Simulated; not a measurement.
# Cu2O (Cuprite): the band gap under zero-point and thermal motion, part 2 of 5

Wanted: the zero-point renormalisation and temperature dependence of the gap of Cu2O (Cuprite). The cell was relaxed beforehand at this level; its volume lies 2.6 % under that of the starting entry.

DFT PBEsol, scalar-relativistic, plane waves, PAW.

So far, gap on the ground-state mesh (eV): step 2 (tight relaxation) 0.561; step 3 (curvature at the band edges) 0.561.

The database entry behind the starting cell differs from later determinations by our own check (0.1 to 0.3 % short, probably kX units), so it need not match the best structure at ambient conditions.

## (4) Zone-centre phonons and dielectric response

Polar scattering is set by the two dielectric constants and the longitudinal optical modes, which linear response at the zone centre gives.

input.yaml

```yaml
crystal:
  lattice:
    - [4.2223527861, 0.0, 0.0]
    - [0.0, 4.2223527861, 0.0]
    - [0.0, 0.0, 4.2223527861]
  atoms:
    - { symbol: Cu, position: [0.25, 0.25, 0.25] }
    - { symbol: Cu, position: [0.25, 0.75, 0.75] }
    - { symbol: Cu, position: [0.75, 0.75, 0.25] }
    - { symbol: Cu, position: [0.75, 0.25, 0.75] }
    - { symbol: O, position: [0.0, 0.0, 0.0] }
    - { symbol: O, position: [0.5, 0.5, 0.5] }
kpoints:
  mp_grid: { grid: [8, 8, 8] }
hamiltonian:
  xc: pbesol
scf:
  occupations: { method: fixed }
output:
  eigenvalues: true
phonons:
  method: dfpt
  dielectric: true
  rigid_motions: translations
```

On the command line:

```
$ dft run input.yaml --threads 16 --pin off --max-ram 61440MiB --backend cuda --events-out ev --progress --plain --runs-dir out
```

Numbers of over 12 decimals in the logs are rounded to 6 here.

Output:

```text
[...]
Crystal: 6 atoms, lattice volume = 75.277 Å³
Basis set: ecut = 420 eV, 1419 PW (Γ), exchange–correlation on 60×60×60 points (8 copies of the dense FFT grid, shifted against one another)
Bands: 53, of which v1, the nominal top of the filled ones, is band 44 counted from 1 (43 counted from 0)
Symmetry: 48 space group operations
k-points: 150 of 512 (irreducible under 2 space group operations, time reversal used)
[...]
SCF iter   1: F=—  HF=-27473.994165 eV  |F-HF|=—  |Δ(HF+E_count)|=         —  Δρ=2.02e-2  dr2=2.02e-1  ethr=1.77e-3  ⟨swp⟩=4.9  Hψ=25943  notcnv=0  defer=978
[...]
SCF iter   2: F=—  HF=-27473.960724 eV  |F-HF|=—  |Δ(HF+E_count)|=   3.34e-2  Δρ=9.78e-3  dr2=3.72e-2  ethr=2.29e-4  ⟨swp⟩=2.2  Hψ=13506  notcnv=0  defer=1007
[...]
SCF iter  10: F=-27473.945841 eV  HF=-27473.945841 eV  |F-HF|=2.18e-11  |Δ(HF+E_count)|=  9.93e-10  Δρ=2.32e-7  dr2=3.15e-11  ethr=1.00e-12  ⟨swp⟩=10.8  Hψ=44695  notcnv=0
SCF 1 converged in 10 iterations: F = -27473.945841 eV  dr2 = 3.15e-11
[...]
DFPT response loops at Γ: preconditioner auto → Resta (q_TF=auto, 2.800 Å⁻¹)  ε∞=10.3 (no band partly filled); β = 1.00, the filter's whole step (`scf.mixing.beta` (0.50) is not read by the response loops at its default; to damp them type it under 1.00, their step now; it binds the ground state too); Broyden in place of MSR1
── the response to a field inside a basis, on 10×10×10 k-points: an SCF that follows is theirs, and a resumed run solves both again ──
[...]
Bands: 45, of which v1, the nominal top of the filled ones, is band 44 counted from 1 (43 counted from 0)
k-points: 35
[...]
Eigensolver: Dense (35 Hₖ)
SCF iter   1: F=—  HF=-27473.863111 eV  |F-HF|=—  |Δ(HF+E_count)|=         —  Δρ=3.77e-4  dr2=2.71e-5  ethr=1.00e-1
[...]
SCF iter   5: F=—  HF=-27473.863114 eV  |F-HF|=—  |Δ(HF+E_count)|=   2.42e-8  Δρ=2.22e-5  dr2=2.65e-7  ethr=8.10e-10
[...]
SCF 1 converged in 6 iterations: F = -27473.863114 eV  dr2 = 3.46e-8
[...]
SCF converged after 10 iterations
[...]
k-point 2: bands = [... 40 lower, 9.6869, 9.8390, 11.1396, 11.1396, 12.3876, 13.3110, 13.8532, 18.2563, ... 5 higher]
  k-point 149: bands = [... 40 lower, 10.2644, 10.7084, 10.7084, 10.7084, 13.6240, 13.6240, 13.6240, 16.2318, ... 5 higher]
--- Phonons (Γ-DFPT): 2 representative perturbations + reference, on 150 of 512 k-points (Σ response iterations 20) ---
  k mesh reduced under 2 symmetry operations, with k and −k counted as one. Each operation leaves every solved perturbation unchanged. A smaller set is not considered because the run solves the response to a homogeneous field
  ASR residual: 1.993e-4 → 0.000e0 eV/Å²; symmetrization residual: 1.399e-5 eV/Å²
  ASR residual per site (eV/Å²): 2.08e-5 2.08e-5 2.08e-5 2.08e-5 1.99e-4 1.99e-4
  Γ frequencies (cm⁻¹): 0.00 0.00 0.00 68.25 68.25 68.25 83.96 83.96 146.48 146.48 146.48 359.06 532.37 532.37 532.37 651.69 651.69 651.69
  ε∞ (high-frequency dielectric tensor):
        9.747299    -0.000000     0.000000
       -0.000000     9.747299     0.000000
        0.000000     0.000000     9.747299
  ε⁰ (static dielectric tensor: ions relaxed, cell fixed):
       10.669618     0.000000    -0.000000
        0.000000    10.669618     0.000000
       -0.000000     0.000000    10.669618
  ε⁰ − ε∞ (ionic part):
        0.922319     0.000000    -0.000000
        0.000000     0.922319     0.000000
       -0.000000     0.000000     0.922319
  softest optical mode at Γ: 68.25 cm⁻¹; the repairs (sum rule, projections) moved no ω² at Γ by more than (2.77 cm⁻¹)²
  Born effective charges Z* (e; rows j = field, columns β = displacement):
    site 0:
         0.83176    0.39166    0.39166
         0.39166    0.83176    0.39166
         0.39166    0.39166    0.83176
    site 1:
         0.83176   -0.39166   -0.39166
        -0.39166    0.83176    0.39166
        -0.39166    0.39166    0.83176
    site 2:
         0.83176    0.39166   -0.39166
         0.39166    0.83176   -0.39166
        -0.39166   -0.39166    0.83176
    site 3:
         0.83176   -0.39166    0.39166
        -0.39166    0.83176   -0.39166
         0.39166   -0.39166    0.83176
    site 4:
        -1.66351    0.00000    0.00000
         0.00000   -1.66351    0.00000
         0.00000   -0.00000   -1.66351
    site 5:
        -1.66351    0.00000   -0.00000
        -0.00000   -1.66351    0.00000
         0.00000    0.00000   -1.66351
  Z* charge neutrality: 2.612e-3 e pre-enforcement
  solved inside a basis spanned on kpoints, on 10×10×10 k-points transformed towards the longest dipole: ε∞ is read to err by 4.8e-2, Z* by 2.1e-2 e (field_mesh: kpoints solves on kpoints); Z* is corrected for what the basis lacks
  optical modes at Γ without the LO–TO term, one row a degenerate level:
      ω (cm⁻¹)  modes    IR ((D/Å)²/amu)
         68.25      3             0.0000
         83.96      2             0.0000
        146.48      3             0.7014
        359.06      1             0.0000
        532.37      3             0.0000
        651.69      3            27.5919
  optical modes at Γ + LO–TO along q̂ = [1.0000, 0.0000, 0.0000]:
      ω (cm⁻¹)  modes    IR ((D/Å)²/amu)
         68.25      3             0.0000
         83.96      2             0.0000
        146.48      2             0.4676
        148.64      1             0.2056
        359.06      1             0.0000
        532.37      3             0.0000
        651.69      2            18.3946
[...]
optical modes at Γ + LO–TO along q̂ = [0.0000, 1.0000, 0.0000]:
      ω (cm⁻¹)  modes    IR ((D/Å)²/amu)
[...]
359.06      1             0.0000
        532.37      3             0.0000
        651.69      2            18.3946
        671.92      1             9.2255
  optical modes at Γ + LO–TO along q̂ = [0.0000, 0.0000, 1.0000]:
      ω (cm⁻¹)  modes    IR ((D/Å)²/amu)
         68.25      3             0.0000
         83.96      2             0.0000
        146.48      2             0.4676
        148.64      1             0.2056
        359.06      1             0.0000
        532.37      3             0.0000
        651.69      2            18.3946
        671.92      1             9.2255
```

The job ended after 20 s (1 × NVIDIA GB200 with 16 threads of Arm Neoverse V2, shared host; peak memory 3 GiB).

Numbers from this step:

* point group: m-3m

ε∞:

```
9.75 0.00 0.00
0.00 9.75 0.00
0.00 0.00 9.75
```

ε₀ (ions relaxed, fixed cell):

```
10.67  0.00  0.00
 0.00 10.67  0.00
 0.00  0.00 10.67
```

Born charge (rows field, columns displacement) (e), principal values of the symmetric part by kind of site:

```tsv
atom	atoms with these values	low	middle	high	mean
Cu1	4	0.44	0.44	1.62	0.83
O5	2	-1.66	-1.66	-1.66	-1.66
```

In full for Cu1:

```
0.83 0.39 0.39
0.39 0.83 0.39
0.39 0.39 0.83
```

Transverse modes. Lines of the infrared spectrum (strongest = 100):

```tsv
position (cm⁻¹)	label	IR intensity ((D/A)^2/amu), degenerate modes summed, relative
68	T2u	0.0
84	Eu	0.0
146	T1u	2.5
359	A2u	0.0
532	T2g	0.0
652	T1u	100
```

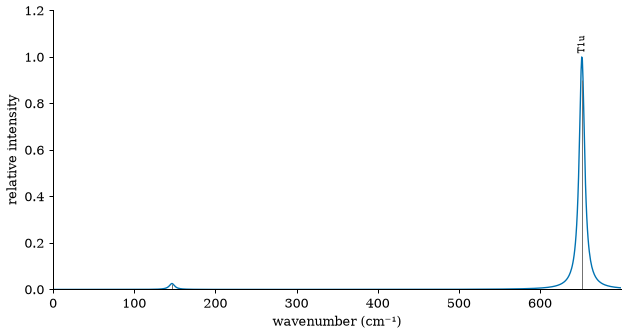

The infrared spectrum, broadened with Lorentzians of width 8 cm⁻¹; bars mark the lines.

No LO-TO term; unit eigenvectors of the mass-weighted matrix. Modes at Γ, with each element's share of the kinetic energy:

```tsv
mode	frequency (cm⁻¹)	symmetry	Cu %	O %
1	0.0	T1u	89	11
2	0.0	T1u	89	11
3	0.0	T1u	89	11
4	68.2	T2u	100	0
5	68.2	T2u	100	0
6	68.2	T2u	100	0
7	84.0	Eu	100	0
8	84.0	Eu	100	0
9	146.5	T1u	88	12
10	146.5	T1u	88	12
11	146.5	T1u	88	12
12	359.1	A2u	100	0
13	532.4	T2g	0	100
14	532.4	T2g	0	100
15	532.4	T2g	0	100
16	651.7	T1u	23	77
17	651.7	T1u	23	77
18	651.7	T1u	23	77
```

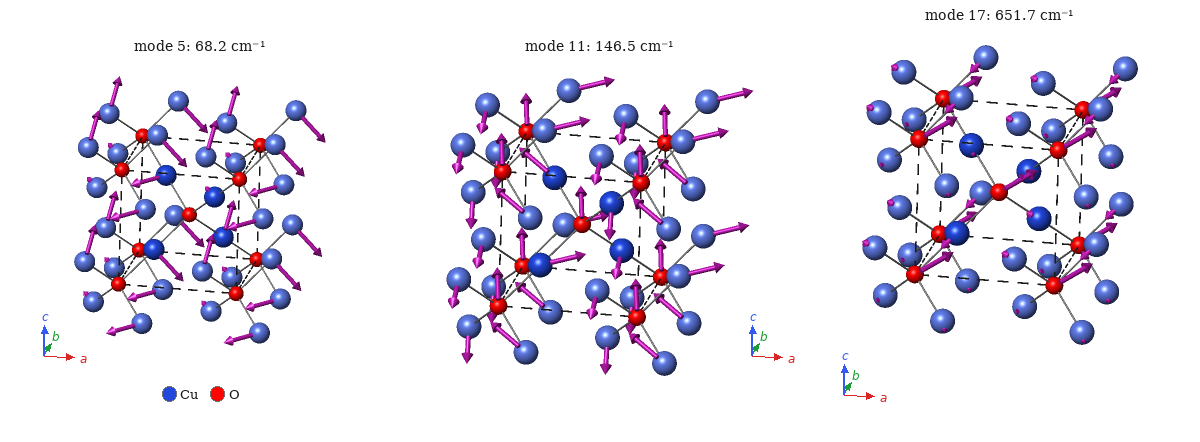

Displacement patterns of modes 5, 11 and 17 at Γ; arrows are exaggerated. Some periodic images of atoms are drawn too.

The ions raise the dielectric constant from 9.75 to 10.7, as means over the axes. At Γ itself the modes leave out the LO-TO term; with it the longitudinal polar modes lie above their transverse partners. The program warns that the force constants are not converged on this k-mesh, which bears on the modes and on the static constant.

## (5) Phonons, k-mesh 8×8×8, q mesh 2×2×2

input.yaml, as its differences from that of step 4:

```diff
@@ -22,3 +22,8 @@
   method: dfpt
-  dielectric: true
-  rigid_motions: translations
+  qmesh: [2, 2, 2]
+  temperatures: { t_max: 1000, t_step: 50 }
+  qpath:
+    path:
+      - [[0.0, 0.0, 0.0], [0.0, 0.5, 0.0], [0.5, 0.5, 0.0], [0.0, 0.0, 0.0], [0.5, 0.5, 0.5], [0.0, 0.5, 0.0]]
+      - [[0.5, 0.5, 0.0], [0.5, 0.5, 0.5]]
+    npoints: 10
```

Output:

```text
Warning: phonons: the dynamical matrix that this run interpolates holds no multipole term above the dipole-dipole one, and a site of this crystal is no centre of inversion, so its interpolated transverse optical and acoustic branches and sound speeds can stay off near Gamma, and the density of states and the thermodynamics with them. What a run solves at a wave vector of phonons.qpoints, Gamma apart, where the deck admits one, is free of this, and under fd what a larger phonons.supercell samples
[...]
Crystal: 6 atoms, lattice volume = 75.277 Å³
Basis set: ecut = 420 eV, 1419 PW (Γ), exchange–correlation on 60×60×60 points (8 copies of the dense FFT grid, shifted against one another)
Bands: 53, of which v1, the nominal top of the filled ones, is band 44 counted from 1 (43 counted from 0)
Symmetry: 48 space group operations
k-points: 35 of 512
[...]
SCF iter   1: F=—  HF=-27473.994071 eV  |F-HF|=—  |Δ(HF+E_count)|=         —  Δρ=2.02e-2  dr2=2.02e-1  ethr=1.77e-3  ⟨swp⟩=4.9  Hψ=6027  notcnv=0  defer=222
[...]
SCF iter   2: F=—  HF=-27473.960780 eV  |F-HF|=—  |Δ(HF+E_count)|=   3.33e-2  Δρ=9.83e-3  dr2=3.76e-2  ethr=2.29e-4  ⟨swp⟩=2.2  Hψ=3178  notcnv=0  defer=229
[...]
SCF iter  12: F=-27473.945841 eV  HF=-27473.945841 eV  |F-HF|=7.28e-12  |Δ(HF+E_count)|=  2.18e-11  Δρ=5.02e-8  dr2=1.32e-12  ethr=1.00e-12  ⟨swp⟩=4.0  Hψ=7688  notcnv=0
SCF 1 converged in 12 iterations: F = -27473.945841 eV  dr2 = 1.32e-12
[...]
k-points: 75 of 512 (irreducible under 8 space group operations, time reversal used)
[...]
SCF iter   1: F=—  HF=-27473.945220 eV  |F-HF|=—  |Δ(HF+E_count)|=         —  Δρ=1.12e-6  dr2=4.68e-10  ethr=9.15e-8  ⟨swp⟩=3.0  Hψ=21629  notcnv=0  defer=513
[...]
SCF 2 converged in 4 iterations: F = -27473.945841 eV  dr2 = 4.33e-11
[...]
SCF 1 converged in 6 iterations: F = -27473.871992 eV  dr2 = 3.36e-8
[...]
SCF converged after 12 iterations
[...]
9.746798     0.000000     0.000000
        0.000000     9.746798     0.000000
        0.000000     0.000000     9.746798
  ε⁰ (static dielectric tensor): not given — the deck does not say what the cell's rigid motions are, and on a molecule in a box or a wire the rigid rotations would enter the sum over the modes at Γ. For a crystal or a slab, whose only rigid motions are the translations, set phonons.rigid_motions: translations.
  Born effective charges Z* (e; rows j = field, columns β = displacement):
    site 0:
         0.83177    0.39164    0.39164
         0.39164    0.83177    0.39164
         0.39164    0.39164    0.83177
    site 1:
         0.83177   -0.39164   -0.39164
        -0.39164    0.83177    0.39164
        -0.39164    0.39164    0.83177
    site 2:
         0.83177    0.39164   -0.39164
         0.39164    0.83177   -0.39164
        -0.39164   -0.39164    0.83177
    site 3:
         0.83177   -0.39164    0.39164
        -0.39164    0.83177   -0.39164
         0.39164   -0.39164    0.83177
    site 4:
        -1.66354   -0.00000    0.00000
        -0.00000   -1.66354    0.00000
        -0.00000    0.00000   -1.66354
    site 5:
        -1.66354   -0.00000    0.00000
        -0.00000   -1.66354    0.00000
        -0.00000    0.00000   -1.66354
  Z* charge neutrality: 2.603e-3 e pre-enforcement
  solved inside a basis spanned on the 8×8×8 k-mesh, on 10×10×10 k-points transformed towards the longest dipole: ε∞ is read to err by 4.8e-2, Z* by 2.1e-2 e; Z* is corrected for what the basis lacks
  optical modes at Γ without the LO–TO term, one row a degenerate level:
      ω (cm⁻¹)  modes    IR ((D/Å)²/amu)
         68.25      3             0.0000
         83.96      2             0.0000
        146.48      3             0.7015
        359.06      1             0.0000
        532.37      3             0.0000
        651.69      3            27.5927
  optical modes at Γ + LO–TO along q̂ = [1.0000, 0.0000, 0.0000]:
      ω (cm⁻¹)  modes    IR ((D/Å)²/amu)
         68.25      3             0.0000
         83.96      2             0.0000
        146.48      2             0.4677
        148.64      1             0.2056
        359.06      1             0.0000
        532.37      3             0.0000
        651.69      2            18.3951
        671.92      1             9.2258
  optical modes at Γ + LO–TO along q̂ = [0.0000, 1.0000, 0.0000]:
      ω (cm⁻¹)  modes    IR ((D/Å)²/amu)
         68.25      3             0.0000
         83.96      2             0.0000
        146.48      2             0.4677
        148.64      1             0.2056
        359.06      1             0.0000
        532.37      3             0.0000
        651.69      2            18.3951
        671.92      1             9.2258
  optical modes at Γ + LO–TO along q̂ = [0.0000, 0.0000, 1.0000]:
      ω (cm⁻¹)  modes    IR ((D/Å)²/amu)
         68.25      3             0.0000
         83.96      2             0.0000
        146.48      2             0.4677
        148.64      1             0.2056
        359.06      1             0.0000
        532.37      3             0.0000
        651.69      2            18.3951
        671.92      1             9.2258
--- Phonons (arbitrary-q DFPT): 4 irreducible q on the 2×2×2 mesh ---
  q = [0.0000, 0.0000, 0.0000] (star 1, of the zone-centre solve; hermiticity 1.86e-12, symmetrization 1.32e-12): -0.00 -0.00 0.00 68.25 68.25 68.25 83.96 83.96 146.48 146.48 146.48 359.06 532.37 532.37 532.37 651.69 651.69 651.69
  q = [0.0000, 0.0000, -0.5000] (star 3, 4 solved perturbations in 490 linear systems a pass and spin channel, the states on 75 of 512 k-point pairs; hermiticity 3.19e-11, symmetrization 5.25e-13): 29.05 29.05 73.57 73.57 82.09 82.09 96.39 96.39 97.11 97.11 243.40 243.40 561.50 561.50 608.63 608.63 632.43 632.43
[...]
sum rule: each row above includes the acoustic sum rule's correction from the zone centre's row sums; it moved no ω² by more than (0.32 cm⁻¹)²
  mesh force constants: q→R imaginary residual 2.03e-17; ASR residual 1.509e-5 → 0.000e0 eV/Å²; symmetrization residual 1.776e-14 eV/Å²
  interpolated dispersion: 63 rows × 18 modes
  density of states and harmonic sums: on the 16×16×16 q-mesh, interpolated from the force constants of a 2×2×2 supercell (with the dipole–dipole term)
  largest difference from the sums on the solved wave vectors: F 9.97e-2 eV, S 1.32e-4 and C_V 3.22e-5 eV/K
  zero-point energy: 0.302019 eV/cell   skipped modes (ω ≤ 0): 3   left out of the sums: 4.07e-5 of the cell's modes: C_V's classical limit lies that fraction below 3 k_B per atom; for a crystal, a wire or a layer, F and S can be off by more, and a phonons.interpolated_qmesh denser along its periods is the remedy for the sampling
```

It took 14 s on 1 × NVIDIA GB200 with 16 threads; peak memory 2.3 GiB; 59 s of CPU time.

This step gave:

```
ε static absent                                            : rigid_motions_undeclared
lowest frequency on the path                               : 0 cm⁻¹
zero point energy                                          : 0.3020 eV/cell
unstable on mesh                                           : no
share of imaginary modes                                   : 0
highest frequency on the path or at a solved wavevector    : 670.1 cm⁻¹
mean frequency                                             : 270.7 cm⁻¹
edges of the widest gap between branches, on path and mesh : 359.3, 532.4 cm⁻¹, widest gap in the spectrum
mean sound speed                                           : 0.879 km/s
Debye temperature (second moment)                          : 672 K, from the second moment of the spectrum
logarithmic mean frequency                                 : 168.9 cm⁻¹
```

LO-TO term included. The phonon branches at the labelled points (cm⁻¹):

```tsv
point	branch 1	branch 2	branch 3	branch 4	branch 15	branch 16	branch 17	branch 18
Γ	0	0	0	68	532	652	652	672
X	29	29	74	74	609	609	632	632
M	50	50	80	80	608	608	633	633
Γ	0	0	0	68	532	652	652	672
R	65	65	65	81	534	650	650	650
X	29	29	74	74	609	609	632	632
jump to M	50	50	80	80	608	608	633	633
R	65	65	65	81	534	650	650	650
```

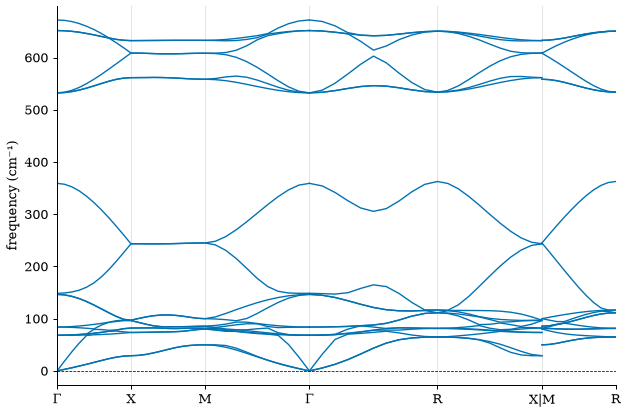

Phonon branches along the path.

The phonon density of states has structure finer than the step of the table below, so its rows give means over 50 cm⁻¹, whole bins alone (the curve runs from 5 to 675 cm⁻¹). Peaks (cm⁻¹: height): 75.0: 0.266, 555.0: 0.0959, 635.0: 0.134.

Tetrahedra on 16 16 16, mean over bins of 10 cm⁻¹. The phonon density of states by wavenumber; means over each step:

```tsv
wavenumber (cm⁻¹)	phonon density of states (1/cm⁻¹/cell)
50	0.0649
100	0.123
150	0.0127
200	0.0114
250	0.00614
300	0.0129
350	0.00262
400	0
450	0
500	0
550	0.0449
600	0.0258
650	0.0493
```

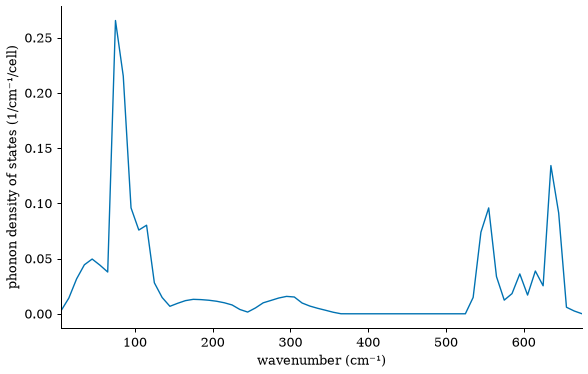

Phonon density of states, plotted against wavenumber.

[end of part 2 of 5]

[Launcher and loader lines and one remark on files are left out of these logs.]

[Logs are printed without paths, hosts, clocks, repeated set-up lines and the standing remarks that a program may print on its own settings, such as how far it seeks lower states.]

[Hosts, paths, dates, database ids (printed as entryN), source tags and the programs' standing remarks are cut or masked in the printed files.]
